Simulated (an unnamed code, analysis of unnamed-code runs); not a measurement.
# How often does F try the jump in BaLiF3 (Pm-3m)?

Aim: the prefactor of a hop in BaLiF3 (Pm-3m) (F_i by the interstitialcy path, charge 0) from the modes of the moving atom at the start and at the top of a path found beforehand. Model: a cell of 80 host atoms with 1 F put in.

Main program and level: unnamed code; plane-wave PAW DFT, PBEsol; finite-difference force constants of the moving atom alone.

## 1. The starting structure

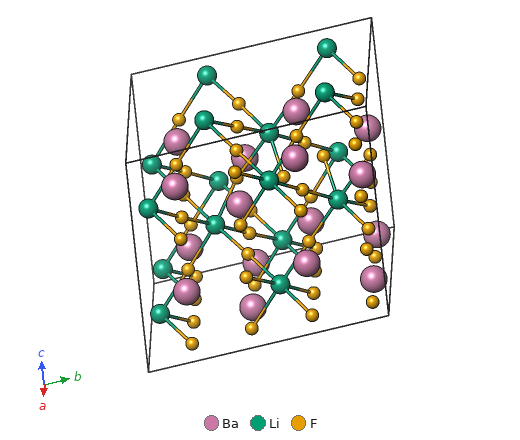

The cell as given, slightly off an axis (barium pink, lithium teal, fluorine orange).

The cell holds 81 atoms: 16 Ba, 16 Li and 49 F. Its edges and angles: a = 11.197 Å, b = 11.197 Å, c = 11.197 Å, α = 60.0°, β = 60.0°, γ = 60.0°. It derives from BaLiF3 (space group Pm-3m). Nearest the centre at fractional (0.562, 0.312, 0.688): F81 at 1.23 Å, F55 at 1.32 Å, F58 at 2.20 Å, Li53 at 2.25 Å, Li14 at 2.30 Å, Ba52 at 2.34 Å, Ba71 at 2.34 Å, F40 at 3.00 Å.

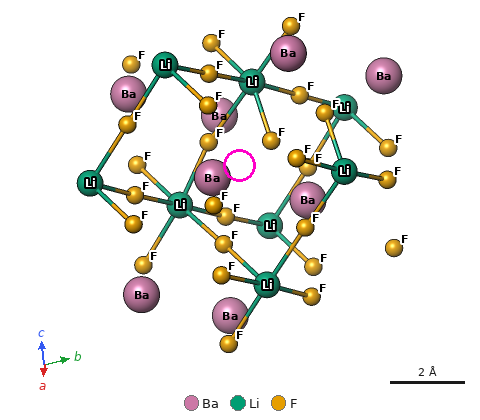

The atoms within 5 Å of the centre. A ring marks the middle of the ideal hop wherever no atom is near it.

The cell's shortest repeat is 11.2 Å.

## 2. Vibrations of the moving atom at the start point

Harmonic transition-state theory takes the prefactor from the modes at the minimum and at the top. Only the moving atom is displaced, by 0.02 Å, which takes six displaced runs and a reference; the host's atoms are held.

q0_M1.start.modes/input.yaml reads:

```yaml
crystal:
  lattice:
    - [0.0, 7.91722014, 7.91722014]
    - [7.91722014, 0.0, 7.91722014]
    - [7.91722014, 7.91722014, 0.0]
  atoms:
    - { symbol: Ba, position: [0.00248854, -0.00232193, 0.00036256] }
    - { symbol: Ba, position: [0.25022072, 0.24828389, 0.24880595] }
    - { symbol: Li, position: [0.12519027, 0.12333174, 0.12451859] }
    - { symbol: Li, position: [0.37482076, 0.37216148, 0.37559362] }
    - { symbol: F, position: [-0.00227674, 0.24728254, 0.25197513] }
    - { symbol: F, position: [0.24999233, -0.00221056, -0.00020129] }
    - { symbol: F, position: [0.0014549, -0.00144925, 0.24825261] }
    - { symbol: F, position: [0.24376713, 0.24736011, 0.00581058] }
    - { symbol: F, position: [-0.0003208, 0.24779228, -0.0002858] }
    - { symbol: F, position: [0.24997712, -0.00241428, 0.25001179] }
    - { symbol: Ba, position: [0.00024757, -0.00044214, 0.49634346] }
    - { symbol: Ba, position: [0.24873858, 0.24810938, 0.74876608] }
    - { symbol: Li, position: [0.12870973, 0.12459189, 0.62166154] }
    - { symbol: Li, position: [0.36387747, 0.36492158, 0.88584666] }
    - { symbol: F, position: [0.00264129, 0.24769135, 0.74852387] }
    - { symbol: F, position: [0.25028732, -0.00021658, 0.49790325] }
    - { symbol: F, position: [0.00142334, -0.00142914, 0.74830471] }
    - { symbol: F, position: [0.25109715, 0.24900297, 0.49804621] }
    - { symbol: F, position: [0.00200238, 0.24814481, 0.49857869] }
    - { symbol: F, position: [0.2484818, 8.147e-05, 0.74911725] }
    - { symbol: Ba, position: [0.00095715, 0.49756387, -0.000569] }
    - { symbol: Ba, position: [0.24961412, 0.75059525, 0.24716304] }
    - { symbol: Li, position: [0.12873453, 0.62228329, 0.1209841] }
    - { symbol: Li, position: [0.37725927, 0.87417259, 0.37349506] }
    - { symbol: F, position: [0.0048568, 0.74983039, 0.24487124] }
    - { symbol: F, position: [0.24841875, 0.49463959, 0.00144507] }
    - { symbol: F, position: [0.00143228, 0.49855809, 0.24828257] }
    - { symbol: F, position: [0.254242, 0.74770895, -0.00474022] }
    - { symbol: F, position: [0.00077865, 0.74907344, -0.00190907] }
    - { symbol: F, position: [0.2516416, 0.49835631, 0.24890601] }
    - { symbol: Ba, position: [0.00181524, 0.49968005, 0.4972282] }
    - { symbol: Ba, position: [0.23726178, 0.75869858, 0.74714463] }
    - { symbol: Li, position: [0.12661883, 0.62210948, 0.62421181] }
    - { symbol: Li, position: [0.37696335, 0.87552922, 0.87275976] }
    - { symbol: F, position: [7.008e-05, 0.74949549, 0.74820449] }
    - { symbol: F, position: [0.25103192, 0.49928967, 0.49707163] }
    - { symbol: F, position: [0.00140987, 0.49859472, 0.7483086] }
    - { symbol: F, position: [0.25101978, 0.7490487, 0.49822031] }
    - { symbol: F, position: [0.00306053, 0.74946077, 0.49696844] }
    - { symbol: F, position: [0.24551496, 0.49776941, 0.75233787] }
    - { symbol: Ba, position: [0.50098999, -0.0041269, 0.00101556] }
    - { symbol: Ba, position: [0.75311226, 0.24665549, 0.24952776] }
    - { symbol: Li, position: [0.62548304, 0.12309979, 0.12318089] }
    - { symbol: Li, position: [0.87399544, 0.37495433, 0.37571791] }
    - { symbol: F, position: [0.50171401, 0.24810708, 0.2496029] }
    - { symbol: F, position: [0.75256742, -0.00253086, -0.00124436] }
    - { symbol: F, position: [0.5013888, -0.00137818, 0.24829183] }
    - { symbol: F, position: [0.75169577, 0.24825542, -0.00148238] }
    - { symbol: F, position: [0.49716229, 0.24558795, 0.00461888] }
    - { symbol: F, position: [0.75274081, -0.0003433, 0.2467046] }
    - { symbol: Ba, position: [0.50178046, 0.00127448, 0.49573503] }
    - { symbol: Ba, position: [0.76562089, 0.23846392, 0.7495836] }
    - { symbol: Li, position: [0.62574104, 0.12171083, 0.62396215] }
    - { symbol: Li, position: [0.87612776, 0.37515162, 0.8724753] }
    - { symbol: F, position: [0.48720557, 0.22162223, 0.7625258] }
    - { symbol: F, position: [0.75295873, -0.00039965, 0.49668071] }
    - { symbol: F, position: [0.50160238, -0.00171435, 0.74810523] }
    - { symbol: F, position: [0.74834341, 0.24963849, 0.50159337] }
    - { symbol: F, position: [0.50211799, 0.24947972, 0.49557851] }
    - { symbol: F, position: [0.75425086, -0.00286579, 0.74758825] }
    - { symbol: Ba, position: [0.50253367, 0.49315826, 0.01211625] }
    - { symbol: Ba, position: [0.7525541, 0.74896887, 0.24784122] }
    - { symbol: Li, position: [0.62793404, 0.6250705, 0.12105233] }
    - { symbol: Li, position: [0.87755613, 0.87393323, 0.37216551] }
    - { symbol: F, position: [0.50097841, 0.74910311, 0.24710563] }
    - { symbol: F, position: [0.7517437, 0.49804661, -0.00049738] }
    - { symbol: F, position: [0.5014098, 0.49858613, 0.24828343] }
    - { symbol: F, position: [0.75161611, 0.74826582, -0.00132508] }
    - { symbol: F, position: [0.50062485, 0.74774581, 0.00109526] }
    - { symbol: F, position: [0.75110328, 0.4988865, 0.24775851] }
    - { symbol: Ba, position: [0.50017033, 0.5041954, 0.48441835] }
    - { symbol: Ba, position: [0.7539336, 0.74913477, 0.74789469] }
    - { symbol: Li, position: [0.63896432, 0.63223544, 0.61073872] }
    - { symbol: Li, position: [0.87407376, 0.87260661, 0.87501431] }
    - { symbol: F, position: [0.51504679, 0.77493005, 0.73463338] }
    - { symbol: F, position: [0.7544885, 0.50275546, 0.49507983] }
    - { symbol: F, position: [0.48236716, 0.58295736, 0.76675886] }
    - { symbol: F, position: [0.75875724, 0.75007877, 0.49111603] }
    - { symbol: F, position: [0.50565195, 0.75172142, 0.49197823] }
    - { symbol: F, position: [0.75726064, 0.49950377, 0.74432244] }
    - { symbol: F, position: [0.52067995, 0.41358345, 0.72961512] }
  symmetry: { detect: false }
basis:
  ecutwfc: 420
  xc_grid: 2
hamiltonian:
  xc: pbesol
kpoints:
  mp_grid: { grid: [1, 1, 1], shift: [0.25, 0.25, 0.25] }
magnetization:
  spin_polarized: true
  initial_magnetization: 1
  spin_locking: { lock_magnetization: hard }
scf:
  occupations: { method: fixed }
  max_iter: 150
phonons:
  supercell: [1, 1, 1]
  displaced_sites: [80]
  amplitude: 0.02
```

Run with:

```bash
> dft run input.yaml --threads 32 --pin off --max-ram 84787MiB --backend cuda --events-out ev --progress --plain --runs-dir out --max-vram 78GiB
```

Numbers of over 12 decimals in the logs are rounded to 6 here.

Output:

```text
[... repeated set-up lines and file paths are left out, and long positions are rounded to six places ...]
Engine: dft, aarch64-unknown-linux-gnu
Pseudopotentials: kind: paw
Pseudopotential: Ba, paw, valence charge 10, recommended cutoff 420 eV (normal), Ba.paw
Pseudopotential: Li, paw, valence charge 3, recommended cutoff 420 eV (normal), Li.paw
Pseudopotential: F, paw, valence charge 7, recommended cutoff 420 eV (normal), F.paw
Functional definition: PBEsol
  exchange = pbesol_x
  correlation = pbesol_c
Crystal: 81 atoms, lattice volume = 992.540 Å³
Basis set: ecut = 420 eV, 19579 PW (Γ), exchange–correlation on 150×150×150 points (8 copies of the dense FFT grid, shifted against one another)
Bands: 357, of which v1, the nominal top of the filled ones, is band 276 counted from 1 (275 counted from 0)
Symmetry: 1 space group operations
k-points: 1
Non-local potential: Ba, projectors of the file, l = 0: 3, l = 1: 2, l = 2: 2, l = 3: 2
Non-local potential: Li, projectors of the file, l = 0: 3, l = 1: 2, l = 2: 1
Non-local potential: F, projectors of the file, l = 0: 2, l = 1: 2, l = 2: 1
PAW form: soft (Blöchl's): semilocal exchange-correlation on the pseudo side does not see the compensation charge
PAW frozen core: Ba, regenerated for the run's functional, and the local potential with it (the file was generated under x = pbe(κ = 0.804, μ = 0.219515), c = pbe(β = 0.066725))
PAW frozen core: F, regenerated for the run's functional, and the local potential with it (the file was generated under x = pbe(κ = 0.804, μ = 0.219515), c = pbe(β = 0.066725))
PAW one-centre angular grid: Ba, 194 points (default); XC on 64 Gauss nodes
PAW one-centre angular grid: Li, 110 points (default); XC on 64 Gauss nodes
PAW one-centre angular grid: F, 110 points (default); XC on 64 Gauss nodes
Initial density: superposition of atomic densities (chi_scale 0.1, normalization cell, long waves kept (reshape's long-wave potential 0.25 eV rms))
Starting moments: Σ|m| = 1 μB on 81 of 81 sites
Initial wavefunctions: pseudopotential atomic-orbital guess
[...]
Functional: x = pbesol(κ = 0.804, μ = 0.123457), c = pbesol(β = 0.046)
SCF 1 converged in 15 iterations: F = -136414.530924 eV  dr2 = 7.33e-9
  greatest PAW one-centre occupation: 1.000 electrons in one spin orbital (limit 2), on the Li atom at site 72 (counted from 0), in its partial waves of l = 0
a single point of the input's cell can leave the moments in the input for a lower state (scf.lower_state_search): this run first made a single point of its cell. [...]
[...]
Stability of the state it starts from, as read at its close in the collinear treatment: not read negative (Ritz values of 1 − χ₀K, real part plus size of imaginary part, from 0.92 to 1.0, by its mixing steps under no symmetry); [...]
Starting moments: Σ|m| = 1 μB on 81 of 81 sites; this step starts from the density that it was given
[...]
iter 1 solved again at ethr=3.09e-8 eV; its pass at ethr=3.10e-3 eV (dr2=1.70e-4 eV) is discarded
SCF iter   1: F=—  HF=-136414.529579 eV  |F-HF|=—  |Δ(HF+E_count)|=         —  Δρ=8.31e-7 (↑3.74e-7 ↓8.31e-7)  dr2=8.09e-9  dr2_m=9.72e-10  M=1.000 μB ∫|m|=1.102 μB  β_m=0.30  ethr=3.09e-8  ⟨swp⟩=3.0  Hψ=4470  notcnv=0  defer=158
eigensolver tolerance schedule: the retry pair's looser diagonalisation over-reported the residual by 21016.08 of it (diagonalisation noise at 0.26 of the residual, at the tolerance the schedule requests for it); [...]
preconditioner: auto → Resta (q_TF=auto, 2.473 Å⁻¹)  ε∞=3.5  [insulator: Δε(μ)=1.206 eV  Ē_g=16.983 eV  n_scr=258 (ndim 8)  ℏωp=26.9 eV  f_vac=0.000  ε∞_Penn≈3.5]
spin=Collinear: Resta preconditioning applied to the charge; magnetization (m = ρ↑ − ρ↓) channel mixes plain (no charge-response kernel on spin).
SCF iter   2: F=—  HF=-136414.530924 eV  |F-HF|=—  |Δ(HF+E_count)|=   1.35e-3  Δρ=1.80e-7 (↑1.61e-7 ↓1.80e-7)  dr2=7.53e-10  dr2_m=6.35e-11  M=1.000 μB ∫|m|=1.102 μB  β_m=0.30  ethr=1.00e-12  ⟨swp⟩=19.0  Hψ=6304  notcnv=0
[...]
SCF 2 converged in 3 iterations: F = -136414.530924 eV  dr2 = 2.38e-10
[...]
SCF 3 converged in 11 iterations: F = -136414.529455 eV  dr2 = 9.99e-11
[...]
SCF 4 converged in 9 iterations: F = -136414.529340 eV  dr2 = 1.10e-11
[...]
SCF 5 converged in 10 iterations: F = -136414.529622 eV  dr2 = 4.87e-11
[...]
SCF 6 converged in 8 iterations: F = -136414.529555 eV  dr2 = 6.61e-11
[...]
SCF 7 converged in 12 iterations: F = -136414.529552 eV  dr2 = 9.69e-12
[...]
SCF 8 converged in 9 iterations: F = -136414.529482 eV  dr2 = 2.51e-12
SCF converged after 3 iterations
[...]
k-point 0 ↓: bands = ["-34.9851", "-34.9843", "-34.9818", "-34.9808", [... 48 left out ...] "-14.3527", "-14.3302", "-14.3164", "-14.3098"]
--- Phonons: 6 displaced members + reference (amplitude 0.02 Å, Σ member SCF iterations 59) ---
  symmetry images taken by strict's conditions (phonons.symmetry_images: auto; settled by no image being taken that strict refuses)
  force constants formed among 1 of 81 sites (F 80); the other 80 at rest. The modes move the named sites alone.
  the frequencies, the zero-point energy and the sums are of the block with the acoustic sum rule laid on its rows. Row sums over every site: 1.4e-4 eV/Å² at the most
  transpose residual: 3.2e-3 eV/Å²
  largest component of a force at the reference: 3.9e-3 eV/Å on a named site, 5.1e-3 eV/Å on a site at rest
  frequencies among the named sites at Γ of the cell (cm⁻¹): 304.07 309.10 342.98
  unstable modes among the named sites: 0
  frequencies as built, with no sum rule (cm⁻¹): 304.07 309.10 342.98
  zero-point energy: 0.059274 eV/cell   skipped modes (ω ≤ 0): 0
  not written: the harmonic force-constant file, the file of eigenvectors (these modes' are written with the force constants), the density of states and the dispersion, which are of every site
```

It took 4.5 s on 1 × NVIDIA GB200 with 32 threads of Arm Neoverse V2, shared host; peak memory 2.4 GiB; 23 s of CPU time.

Read from the output:

```yaml
free_energy: -136414.5309 eV
total_moment: 1 μB
integral_of_the_absolute_spin_density: 1.104 μB
spin_contamination: 0.002058
frequencies_of_moving_atom: 304.1, 309.1, 343.0 cm⁻¹ (negative: imaginary)
```

The three modes are 304, 309 and 343 cm⁻¹: all real, a minimum for this atom with the others held.

## 3. Vibrations of the moving atom at the top of the path

The same at the top, where the mode along the path should be imaginary.

q0_M1.top.modes/input.yaml reads:

```yaml
crystal:
  lattice:
    - [0.0, 7.91722014, 7.91722014]
    - [7.91722014, 0.0, 7.91722014]
    - [7.91722014, 7.91722014, 0.0]
  atoms:
    - { symbol: Ba, position: [0.00295839, -0.00229517, 0.00228663] }
    - { symbol: Ba, position: [0.24989519, 0.25209172, 0.2480946] }
[... 11 atom lines left out ...]
    - { symbol: Li, position: [0.3737172, 0.3782963, 0.87598949] }
[... 25 atom lines left out ...]
    - { symbol: F, position: [0.2540271, 0.49745527, 0.74643798] }
[... 8 atom lines left out ...]
    - { symbol: F, position: [0.50333432, 0.24838662, -0.00453753] }
[... 2 atom lines left out ...]
    - { symbol: Ba, position: [0.76809816, 0.24499018, 0.75498332] }
    - { symbol: Li, position: [0.62720476, 0.12422984, 0.62252095] }
[... 1 atom line left out ...]
    - { symbol: F, position: [0.44377673, 0.19136345, 0.80686333] }
[... 2 atom lines left out ...]
    - { symbol: F, position: [0.76635335, 0.24035297, 0.48347554] }
    - { symbol: F, position: [0.49816762, 0.25373103, 0.50219558] }
    - { symbol: F, position: [0.74735551, 0.00434619, 0.75160439] }
[... 10 atom lines left out ...]
    - { symbol: Ba, position: [0.49467181, 0.51899583, 0.48125099] }
[... 5 atom lines left out ...]
    - { symbol: F, position: [0.48971753, 0.51674588, 0.75980275] }
[... 3 atom lines left out ...]
    - { symbol: F, position: [0.55760807, 0.30939609, 0.6909168] }
  symmetry: { detect: false }
basis:
  ecutwfc: 420
  xc_grid: 2
hamiltonian:
  xc: pbesol
kpoints:
  mp_grid: { grid: [1, 1, 1], shift: [0.25, 0.25, 0.25] }
magnetization:
  spin_polarized: true
  initial_magnetization: 1
  spin_locking: { lock_magnetization: hard }
scf:
  occupations: { method: fixed }
  max_iter: 150
phonons:
  supercell: [1, 1, 1]
  displaced_sites: [80]
  amplitude: 0.02
```

Output:

```text
[...]
Crystal: 81 atoms, lattice volume = 992.540 Å³
Basis set: ecut = 420 eV, 19579 PW (Γ), exchange–correlation on 150×150×150 points (8 copies of the dense FFT grid, shifted against one another)
Bands: 357, of which v1, the nominal top of the filled ones, is band 276 counted from 1 (275 counted from 0)
Symmetry: 1 space group operations
k-points: 1
[...]
Starting moments: Σ|m| = 1 μB on 81 of 81 sites
[...]
SCF 1 converged in 15 iterations: F = -136414.199804 eV  dr2 = 1.95e-9
[...]
SCF iter   2: F=—  HF=-136414.199804 eV  |F-HF|=—  |Δ(HF+E_count)|=   1.37e-3  Δρ=1.79e-7 (↑1.31e-7 ↓1.79e-7)  dr2=7.51e-10  dr2_m=6.52e-11  M=1.000 μB ∫|m|=1.087 μB  β_m=0.31  ethr=1.00e-12  ⟨swp⟩=19.0  Hψ=6294  notcnv=0
[...]
SCF 2 converged in 3 iterations: F = -136414.199804 eV  dr2 = 3.53e-10
[...]
SCF 3 converged in 11 iterations: F = -136414.199889 eV  dr2 = 1.32e-11
[...]
SCF 4 converged in 9 iterations: F = -136414.199797 eV  dr2 = 1.33e-11
[...]
SCF 5 converged in 9 iterations: F = -136414.198479 eV  dr2 = 6.38e-11
[...]
SCF 6 converged in 8 iterations: F = -136414.198426 eV  dr2 = 2.63e-11
[...]
SCF 7 converged in 11 iterations: F = -136414.197509 eV  dr2 = 2.79e-11
[...]
SCF 8 converged in 8 iterations: F = -136414.197404 eV  dr2 = 9.58e-11
[...]
SCF 9 converged in 3 iterations: F = -136414.199804 eV  dr2 = 3.53e-10
[...]
SCF 10 converged in 9 iterations: F = -136414.199836 eV  dr2 = 7.57e-11
[...]
SCF 11 converged in 10 iterations: F = -136414.199791 eV  dr2 = 7.58e-11
[...]
SCF 12 converged in 9 iterations: F = -136414.199479 eV  dr2 = 1.63e-11
[...]
SCF 13 converged in 9 iterations: F = -136414.199453 eV  dr2 = 2.44e-11
[...]
SCF 14 converged in 10 iterations: F = -136414.199215 eV  dr2 = 3.29e-11
[...]
SCF 15 converged in 10 iterations: F = -136414.199220 eV  dr2 = 3.42e-11
[...]
SCF converged after 3 iterations
[...]
transpose residual: 2.2e-4 eV/Å²
[...]
frequencies among the named sites at Γ of the cell (cm⁻¹): -53.42 310.87 409.94
  unstable modes among the named sites: 1
  frequencies as built, with no sum rule (cm⁻¹): -53.38 310.87 409.94
  zero-point energy: 0.044685 eV/cell   skipped modes (ω ≤ 0): 1, of them read as no rigid motion or as one in doubt: 1 (1.000e0 modes/cell left out, lowest -53.42 cm⁻¹)
[...]
```

Run time: 7.5 s. Hardware: 1 × NVIDIA GB200 with 32 threads; peak memory 2.2 GiB.

Numbers from this step:

```
free energy                           : -136414.1998 eV
total moment                          : 1 μB
integral of the absolute spin density : 1.089 μB
spin contamination                    : 0.001957
frequencies of moving atom            : -53.42, 310.9, 409.9 cm⁻¹ (negative: imaginary)
```

The three modes are 53i, 311 and 410 cm⁻¹: one imaginary, a saddle of first order for this atom with the others held.

## 4. Attempt frequency and hop rate

Analysis of the runs above: harmonic transition-state theory from the moving atom's modes alone (Vineyard), PBEsol.

It gives:

- attempt frequency: 7.583 THz

Table of hop rate by temperature:

| temperature (K) | hop rate (1/s) |
| --- | --- |
| 200 | 34356 |
| 300 | 2.1e7 |
| 400 | 5.1e8 |
| 600 | 1.3e10 |
| 800 | 6.2e10 |
| 1000 | 1.6e11 |

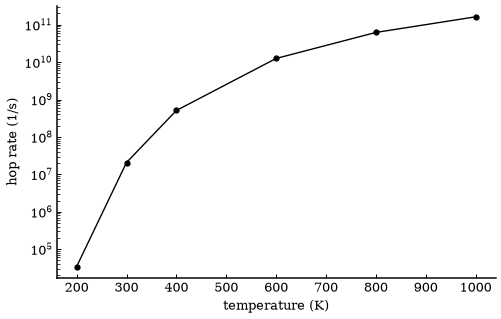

Hop rate against temperature.

## 5. Summary of results

| Item | Value |
| --- | --- |
| attempt frequency (attempt frequency and hop rate) | 7.58 THz |

In words: The attempt frequency, the product of the three frequencies at the start over that of the two real ones at the top (Vineyard), is 7.6 THz. With the barrier of 0.33 eV it gives 1.3e+10 hops a second at 600 K along this one path; equivalent neighbouring sites multiply that. The host's atoms were held, though they move along the path too, so the prefactor is rough. Keep in mind: one k-point off the zone centre stands for the whole zone; PBEsol makes the gap too small and tends to spread out bound carriers; spin–orbit coupling, which can matter with heavy atoms, is left out.

[Logs are printed without paths, hosts, clocks, repeated set-up lines and the standing remarks that a program may print on its own settings, such as how far it seeks lower states.]

[Hosts, paths, dates, database ids (printed as entryN), source tags and the programs' standing remarks are cut or masked in the printed files.]
